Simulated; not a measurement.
# CH8AlBSi: single points with varied inputs, part 2 of 2

Gaussian basis; the settings change from run to run.

**7. r2SCAN/def2-TZVPD**

Options: D3(BJ) with three-body dispersion.

in.yaml

```yaml
crystal:
  periodic: [false, false, false]
  atoms:
    - {symbol: C, position_ang: [-1.089758, 1.681272, 0.152336]}
    - {symbol: B, position_ang: [-0.058585, 0.751973, 0.853778]}
    - {symbol: Si, position_ang: [1.343284, -0.270416, -0.124540]}
    - {symbol: Al, position_ang: [0.176825, -2.383645, -0.613859]}
    - {symbol: H, position_ang: [-2.101576, 1.587799, 0.558727]}
    - {symbol: H, position_ang: [-1.122007, 1.630421, -0.937117]}
    - {symbol: H, position_ang: [-0.772780, 2.703919, 0.415976]}
    - {symbol: H, position_ang: [-0.144751, 0.594310, 2.041786]}
    - {symbol: H, position_ang: [1.725520, 0.341370, -1.432883]}
    - {symbol: H, position_ang: [2.576494, -0.559678, 0.661801]}
    - {symbol: H, position_ang: [0.400870, -3.679298, 0.278356]}
    - {symbol: H, position_ang: [-0.856537, -2.453028, -1.820358]}
basis:
  gaussian: {orbitals: def2-TZVPD}
hamiltonian: {xc: {name: r2SCAN}, dispersion: d3bjatm}
output: {forces: true}
```

On the command line:

```bash
> dft run in.yaml --threads 2 --pin off --events-out ev --progress --plain --max-ram 4352MiB
```

What it wrote, cut to the lines that bear on the results:

```text
Functional definition: r2SCAN
  name "r2SCAN"
  cite "Furness, Kaplan, Ning, Perdew & Sun, J. Phys. Chem. Lett. 11, 8208 (2020) doi:10.1021/acs.jpclett.0c02405"
  cite "Furness, Kaplan, Ning, Perdew & Sun, J. Phys. Chem. Lett. 11, 9248 (2020) doi:10.1021/acs.jpclett.0c03077"
  parent r2scan
[...]
1286 factors; their error is unknown
[...]
mean field -16315.42051066 eV, -599.5806447776 hartree, gradient 3.1e-5 eV, S^2 0.000000; 0 other end points of the search recorded, 0 dependent functions left out
[...]
reference -16315.42053080 eV, -599.5806455177 hartree; 23, 23 occupied and 209, 209 virtual orbitals, 1286 factors
Total energy: -16315.49010520 eV, -599.5832023298 hartree
Atom 0 at    -1.089758     1.681272     0.152336 Å, force     0.017270    -0.024181    -0.006006 eV/Å
Atom 1 at    -0.058585     0.751973     0.853778 Å, force     0.020132    -0.035568     0.001826 eV/Å
Atom 2 at     1.343284    -0.270416    -0.124540 Å, force     0.006961     0.017512     0.015432 eV/Å
Atom 3 at     0.176825    -2.383645    -0.613859 Å, force    -0.004450    -0.006829    -0.005883 eV/Å
Atom 4 at    -2.101576     1.587799     0.558727 Å, force    -0.012822     0.015383     0.002142 eV/Å
Atom 5 at    -1.122007     1.630421    -0.937117 Å, force    -0.006657     0.014588    -0.009157 eV/Å
Atom 6 at    -0.772780     2.703919     0.415976 Å, force    -0.013944     0.009313    -0.001274 eV/Å
Atom 7 at    -0.144751     0.594310     2.041786 Å, force     0.000085     0.003723     0.000430 eV/Å
Atom 8 at     1.725520     0.341370    -1.432883 Å, force    -0.008095    -0.003800    -0.002554 eV/Å
Atom 9 at     2.576494    -0.559678     0.661801 Å, force    -0.003925    -0.006013    -0.003200 eV/Å
Atom 10 at     0.400870    -3.679298     0.278356 Å, force    -0.001126     0.010193    -0.000995 eV/Å
Atom 11 at    -0.856537    -2.453028    -1.820358 Å, force     0.006571     0.005679     0.009239 eV/Å
Dipole moment:    -0.084489     0.129350    -0.026005 e Å
```

Wall time 11 s (2 threads of Arm Neoverse V1, shared host); peak memory 0.32 GiB.

Largest force 0.041 eV/Å, dipole 0.75 D.

**8. r2SCAN/x2c-TZVPPall**

This run has charge -1, multiplicity 2, D4 dispersion, high accuracy.

Edit in.yaml of step 7 so:

```diff
@@ -16,4 +16,6 @@
 basis:
-  gaussian: {orbitals: def2-TZVPD}
-hamiltonian: {xc: {name: r2SCAN}, dispersion: d3bjatm}
-output: {forces: true}
+  gaussian: {orbitals: x2c-TZVPPall}
+total_charge: -1
+magnetization: {spin_polarized: true, initial_magnetization: 1}
+hamiltonian: {xc: {name: r2SCAN}, dispersion: d4}
+accuracy: high
```

Same command.

What it wrote, cut to the lines that bear on the results:

```text
Functional definition: r2SCAN
  name "r2SCAN"
  cite "Furness, Kaplan, Ning, Perdew & Sun, J. Phys. Chem. Lett. 11, 8208 (2020) doi:10.1021/acs.jpclett.0c02405"
  cite "Furness, Kaplan, Ning, Perdew & Sun, J. Phys. Chem. Lett. 11, 9248 (2020) doi:10.1021/acs.jpclett.0c03077"
  parent r2scan
[...]
4505 factors; integrals over basis functions are off by at most 3.1e-8 eV
[...]
mean field -16345.58695891 eV, -600.6892413030 hartree, gradient 9.8e-8 eV, S^2 0.765529; 1 other end points of the search recorded, 0 dependent functions left out
reference -16345.58696426 eV, -600.6892414998 hartree; 24, 23 occupied and 234, 235 virtual orbitals, 4505 factors
Total energy: -16345.65732275 eV, -600.6918271267 hartree
Relativity: scalar
```

Run time: 65 s. Hardware: 2 threads of Arm Neoverse V1, shared host; peak memory 2 GiB.

⟨S²⟩ 0.766.

**9. PBE0-DH/6-31++G****

This run has charge +1, multiplicity 2, high accuracy.

Edit in.yaml of step 8 so:

```diff
@@ -16,6 +16,6 @@
 basis:
-  gaussian: {orbitals: x2c-TZVPPall}
-total_charge: -1
+  gaussian: {orbitals: "6-31++G**"}
+total_charge: 1
 magnetization: {spin_polarized: true, initial_magnetization: 1}
-hamiltonian: {xc: {name: r2SCAN}, dispersion: d4}
+hamiltonian: {xc: {name: PBE0-DH}}
 accuracy: high
```

The command is unchanged.

What it wrote, cut to the lines that bear on the results:

```text
Functional definition: PBE0-DH
  name "PBE0-DH"
  cite "Brémond & Adamo, J. Chem. Phys. 135, 024106 (2011) doi:10.1063/1.3604569"
  cite "Perdew, Burke & Ernzerhof, Phys. Rev. Lett. 77, 3865 (1996) doi:10.1103/PhysRevLett.77.3865"
[...]
2830 factors; integrals over basis functions are off by at most 3.7e-9 eV
[...]
mean field -16295.61340228 eV, -598.8527469702 hartree, gradient 6.7e-8 eV, S^2 0.768200; 4 other end points of the search recorded, 0 dependent functions left out
12 core orbitals not correlated: weight in the atoms' cores, before any rotation towards them, 1.000 or more for the frozen orbitals, at most 0.000 for the correlated occupied ones
reference -16295.61340744 eV, -598.8527471598 hartree; 11, 10 occupied and 109, 110 virtual orbitals, 2830 factors
second order -12.77719736 eV of doubles, -0.00000000 eV of singles
Total energy: -16297.21055711 eV, -598.9114413276 hartree
```

Wall time 32 s (2 threads of Arm Neoverse V1, shared host); peak memory 0.9 GiB.

⟨S²⟩ 0.768.

**10. revPBE0/aug-pcseg-2**

This run has charge +1, multiplicity 2, coordinates scaled by 0.92, finite nuclei, D4 dispersion.

in.yaml

```yaml
crystal:
  periodic: [false, false, false]
  atoms:
    - {symbol: C, position_ang: [-1.002578, 1.546770, 0.140149]}
    - {symbol: B, position_ang: [-0.053899, 0.691816, 0.785476]}
    - {symbol: Si, position_ang: [1.235821, -0.248782, -0.114577]}
    - {symbol: Al, position_ang: [0.162679, -2.192953, -0.564751]}
    - {symbol: H, position_ang: [-1.933450, 1.460775, 0.514029]}
    - {symbol: H, position_ang: [-1.032246, 1.499988, -0.862148]}
    - {symbol: H, position_ang: [-0.710958, 2.487605, 0.382698]}
    - {symbol: H, position_ang: [-0.133171, 0.546766, 1.878444]}
    - {symbol: H, position_ang: [1.587479, 0.314060, -1.318253]}
    - {symbol: H, position_ang: [2.370375, -0.514904, 0.608857]}
    - {symbol: H, position_ang: [0.368800, -3.384954, 0.256088]}
    - {symbol: H, position_ang: [-0.788014, -2.256786, -1.674730]}
basis:
  gaussian: {orbitals: aug-pcseg-2, nuclear_model: gaussian}
total_charge: 1
magnetization: {spin_polarized: true, initial_magnetization: 1}
hamiltonian: {xc: {name: revPBE0}, dispersion: d4}
output: {forces: true}
```

Launched as before.

What it wrote, cut to the lines that bear on the results:

```text
Functional definition: revPBE0
  name "revPBE0"
  cite "Zhang & Yang, Phys. Rev. Lett. 80, 890 (1998) doi:10.1103/PhysRevLett.80.890"
  cite "Adamo & Barone, J. Chem. Phys. 110, 6158 (1999) doi:10.1063/1.478522"
  cite "Perdew, Burke & Ernzerhof, Phys. Rev. Lett. 77, 3865 (1996) doi:10.1103/PhysRevLett.77.3865"
[...]
1574 factors; their error is unknown
[...]
mean field -16304.09592033 eV, -599.1644737592 hartree, gradient 4.7e-5 eV, S^2 0.765754; 2 other end points of the search recorded, 0 dependent functions left out
[...]
reference -16304.09597663 eV, -599.1644758280 hartree; 23, 22 occupied and 353, 354 virtual orbitals, 1574 factors
Total energy: -16304.59175011 eV, -599.1826951673 hartree
Atom 0 at    -1.002578     1.546770     0.140149 Å, force     0.902381    -0.670334    -0.920005 eV/Å
Atom 1 at    -0.053899     0.691816     0.785476 Å, force    -1.988268    -0.181691     1.368334 eV/Å
Atom 2 at     1.235821    -0.248782    -0.114577 Å, force     2.320556     0.540219    -0.386641 eV/Å
Atom 3 at     0.162679    -2.192953    -0.564751 Å, force    -1.237934    -1.514411    -0.260493 eV/Å
Atom 4 at    -1.933450     1.460775     0.514029 Å, force    -3.501518    -0.419896     1.589078 eV/Å
Atom 5 at    -1.032246     1.499988    -0.862148 Å, force    -0.321129    -0.005846    -3.825550 eV/Å
Atom 6 at    -0.710958     2.487605     0.382698 Å, force     0.965341     3.472584     0.921403 eV/Å
Atom 7 at    -0.133171     0.546766     1.878444 Å, force     0.510898    -0.514225     2.772058 eV/Å
Atom 8 at     1.587479     0.314060    -1.318253 Å, force     0.583755     0.910284    -2.431417 eV/Å
Atom 9 at     2.370375    -0.514904     0.608857 Å, force     2.182052    -0.714851     1.394565 eV/Å
Atom 10 at     0.368800    -3.384954     0.256088 Å, force     0.751736    -1.373813     1.478670 eV/Å
Atom 11 at    -0.788014    -2.256786    -1.674730 Å, force    -1.167869     0.471979    -1.700003 eV/Å
Dipole moment:     0.041707    -0.024239    -0.017593 e Å
```

It took 45 s on 2 threads of Arm Neoverse V1, shared host; peak memory 1.1 GiB.

Largest force 3.868 eV/Å, ⟨S²⟩ 0.766.

**11. All runs side by side**

```csv
level,charge,multiplicity,geometry,functions,energy (eV),time
wB97M-V/aug-cc-pVDZ,0,1,relaxed,172,-16314.471,24 s
SVWN5/def2-TZVPD,0,3,relaxed,232,-16235.999,7.5 s
LC-wPBE/x2c-TZVPPall,0,1,relaxed,258,-16341.453,7 s
RPBE/aug-cc-pVTZ,0,3,"relaxed, point charge",376,-16316.403,36 s
BCCD(T)/cc-pVDZ,-1,2,relaxed,104,-16286.692,1.7 min
r2SCAN/def2-TZVPD,0,1,relaxed,232,-16315.490,11 s
r2SCAN/x2c-TZVPPall,-1,2,relaxed,258,-16345.657,65 s
PBE0-DH/6-31++G**,1,2,relaxed,132,-16297.211,32 s
revPBE0/aug-pcseg-2,1,2,scaled,376,-16304.592,45 s
```

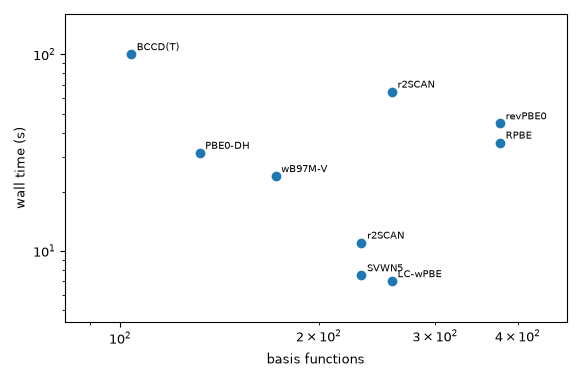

Wall time against the number of basis functions (shared host).

**12. What came out**

The summary covers parts 1 to 2.

| quantity | value |
| --- | --- |
| runs | 9 |
| quickest | LC-wPBE/x2c-TZVPPall, 7 s |
| slowest | BCCD(T)/cc-pVDZ, 1.7 min |
| spread of total energies, same state and geometry | 27.0 eV |
| dipole, same state and geometry | 0.74 to 0.83 D |

In words: BCCD(T)/cc-pVDZ took 14 times as long as LC-wPBE/x2c-TZVPPall. The jobs differ in tasks and options as well as level. The totals spread over 27 eV; they can't be compared across methods or bases. Some of these runs are scalar-relativistic and others not, which shifts the totals of all-electron atoms past neon by eV; core potentials, where a basis has them, take the core out of the total altogether. At the PBE0-D4/def2-TZVP geometry and in the same state, runs without warnings or point charges leave forces up to 0.19 eV/Å (wB97M-V/aug-cc-pVDZ). At that geometry and state the dipole changes by 11 % between the lowest and highest value.
